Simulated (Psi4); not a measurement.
**SVWN5/def2-TZVPP run of CHFO (formyl fluoride)**

What is the vertical singlet–triplet gap of CHFO (formyl fluoride) at SVWN5/def2-TZVPP? 

The results are computed with Psi4 1.11.

1 further run of the same task is left out (set aside as unsound or not needed).

**Measured values to compare with.**

From NIST CCCBDB, for the gas: dipole moment 2.02 D.

How close the calculation comes is told below.

## (1) The molecule

The species is CHFO (4 atoms), meant as a singlet with charge 0. As SMILES, `O=CF`. The shape is that of a PBE0-D4/def2-TZVP optimisation.

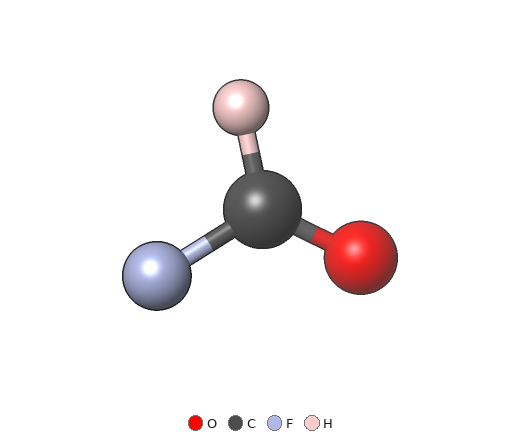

Viewed from a chosen angle; oxygen red, carbon dark grey, fluorine light blue, hydrogen pink.

## (2) The energy at SVWN5/def2-TZVPP

Contents of calc.dat:

```
memory 2200 MB

molecule system {
  0 1
  O     -0.889340     0.201180     0.827740
  C     -0.046400     0.067520     0.021620
  F      0.585200    -1.091810    -0.181820
  H      0.350540     0.823120    -0.667550
  symmetry c1
  no_reorient
  no_com
}

set globals {
  basis def2-TZVPP
  puream true
  e_convergence 1e-09
  d_convergence 1e-08
  scf_type pk
  dft_radial_points 99
  dft_spherical_points 590
}

e_tot = energy("scf", dft_functional={"name": "SVWN5", "x_functionals": {"LDA_X": {}}, "c_functionals": {"LDA_C_VWN": {}}})
print_variables()
```

Launch:

```bash
$ psi4 -n 1 calc.dat calc.out
```

calc.out:

```text
[...]
  Running in c1 symmetry.
[...]
  Nuclear repulsion =   67.665503781209750
[...]
  Multiplicity = 1
[...]
  Nalpha       = 12
  Nbeta        = 12
[...]
    Number of basis functions: 107
[...]
   @RKS iter   1:  -212.18511689186533   -1.39429e-01   6.28646e-03 DIIS/ADIIS
[...]
   @RKS iter  11:  -212.35239381013656   -1.32445e-11   8.09496e-09 DIIS
[...]
    Orbital Energies [Eh]
    ---------------------
    Doubly Occupied:
       1A    -24.142178     2A    -18.647729     3A     -9.952533
       4A     -1.163901     5A     -1.006181     6A     -0.608445
       7A     -0.525988     8A     -0.470474     9A     -0.453562
      10A     -0.373781    11A     -0.364493    12A     -0.293506
[...]
  @RKS Final Energy:  -212.35239381013656
   => Energetics <=
    Nuclear Repulsion Energy =             67.6655037812097504
    One-Electron Energy =                -428.1884790416918349
    Two-Electron Energy =                 171.3930287029514545
    DFT Exchange-Correlation Energy =     -23.2224472526059174
    Empirical Dispersion Energy =           0.0000000000000000
    VV10 Nonlocal Energy =                  0.0000000000000000
    Total Energy =                       -212.3523938101365616
[...]
 Multipole Moments:
 ------------------------------------------------------------------------------------
     Multipole            Electronic (a.u.)      Nuclear  (a.u.)        Total (a.u.)
 ------------------------------------------------------------------------------------
 L = 1.  Multiply by 2.5417464519 to convert [e a0] to [Debye]
 Dipole X            :          3.7666662           -3.3557379            0.4109283
 Dipole Y            :         13.5790799          -13.2065589            0.3725210
 Dipole Z            :         -8.9634596            8.4049538           -0.5585058
 Magnitude           :                                                    0.7871231
[...]
```

Run time: 6 s. Hardware: 1 thread of Intel Xeon 6975P-C (Granite Rapids), shared host; peak memory 0.61 GiB.

## (3) The triplet: energy and forces at USVWN5/def2-TZVPP

Contents of chfo.dat:

```
memory 2200 MB

molecule geom {
  0 3
  O
  C 1 1.173986
  F 2 1.335797 1 122.88018
  H 2 1.097018 1 127.78898 3 179.99978
  symmetry c1
  no_reorient
  no_com
}

set globals {
  basis                def2-TZVPP
  reference            uks
  puream               true
  e_convergence        1e-09
  d_convergence        1e-08
  scf_type             pk
  dft_radial_points    99
  dft_spherical_points 590
  maxiter              100
}

E, wfn = gradient('scf', dft_functional={"name": "SVWN5", "x_functionals": {"LDA_X": {}}, "c_functionals": {"LDA_C_VWN": {}}}, return_wfn=True)
oeprop(wfn, 'MULLIKEN_CHARGES', 'MAYER_INDICES', 'DIPOLE', title='SCF')
```

Launch:

```bash
$ psi4 -n 1 chfo.dat chfo.out
```

chfo.out (excerpt; [...] marks lines left out):

```text
[...]
  Running in c1 symmetry.
[...]
  Nuclear repulsion =   67.665483232900357
[...]
  Multiplicity = 3
[...]
  Nalpha       = 13
  Nbeta        = 11
[...]
    Number of basis functions: 107
[...]
   @UKS iter   1:  -211.98310321275403    6.25838e-02   5.72526e-03 DIIS/ADIIS
[...]
   @UKS iter  13:  -212.14583601819155   -7.38964e-13   5.64285e-09 DIIS
[...]
   @S^2 Observed:                2.002276034E+00
[...]
  @UKS Final Energy:  -212.14583601819155
   => Energetics <=
    Nuclear Repulsion Energy =             67.6654832329003568
    One-Electron Energy =                -427.8811637030165684
    Two-Electron Energy =                 171.3036446645637341
    DFT Exchange-Correlation Energy =     -23.2338002126390393
    Empirical Dispersion Energy =           0.0000000000000000
    VV10 Nonlocal Energy =                  0.0000000000000000
    Total Energy =                       -212.1458360181915452
[...]
  -Total Gradient:
     Atom            X                  Y                   Z
    ------   -----------------  -----------------  -----------------
       1       -0.000000165120    -0.004499506141     0.182286973120
       2        0.000000420030    -0.003678470027    -0.180899064777
       3       -0.000000087812     0.022068785849    -0.006616221150
       4       -0.000000167187    -0.013901970334     0.005233742921
[...]
 Multipole Moments:
 ------------------------------------------------------------------------------------
     Multipole            Electronic (a.u.)      Nuclear  (a.u.)        Total (a.u.)
 ------------------------------------------------------------------------------------
 L = 1.  Multiply by 2.5417464519 to convert [e a0] to [Debye]
 Dipole X            :         -0.0000005            0.0000031            0.0000026
 Dipole Y            :         -1.4439646            1.8705401            0.4265755
 Dipole Z            :          0.3093183           -0.0596724            0.2496459
 Magnitude           :                                                    0.4942567
[...]
  Mulliken Charges: (a.u.)
   Center  Symbol    Alpha    Beta     Spin     Total
       1     O     4.44483  3.50738  0.93745  0.04780
       2     C     3.46241  2.65061  0.81180 -0.11301
       3     F     4.62320  4.49118  0.13202 -0.11438
[...]
```

Wall time 14 s (1 thread of Intel Xeon 6975P-C (Granite Rapids), shared host); peak memory 0.62 GiB.

## (4) Outcome

Level: SVWN5/def2-TZVPP.

```
                                        quantity          value
                           singlet: total energy  -212.35239 Eh
                          singlet: dipole moment         2.00 D
                            singlet: HOMO energy       -7.99 eV
                            singlet: LUMO energy       -2.40 eV
                          singlet: HOMO–LUMO gap        5.59 eV
                           triplet: total energy  -212.14584 Eh
                          triplet: dipole moment         1.26 D
     triplet: HOMO energy (highest over α and β)       -2.61 eV
                                   triplet: ⟨S²⟩          2.002
               triplet: largest force on an atom     9.376 eV/Å
vertical energy of the triplet above the singlet       5.621 eV
```

**Reading.** At this shape the triplet lies 5.62 eV (542 kJ/mol) above the singlet. At SVWN5/def2-TZVPP: Experiment gives 2.02 D for the dipole moment (NIST CCCBDB), so the computed value is 0.02 D (1.0 %) too low. Mulliken charges (triplet) run from -0.11 on F3 to +0.18 on H4.
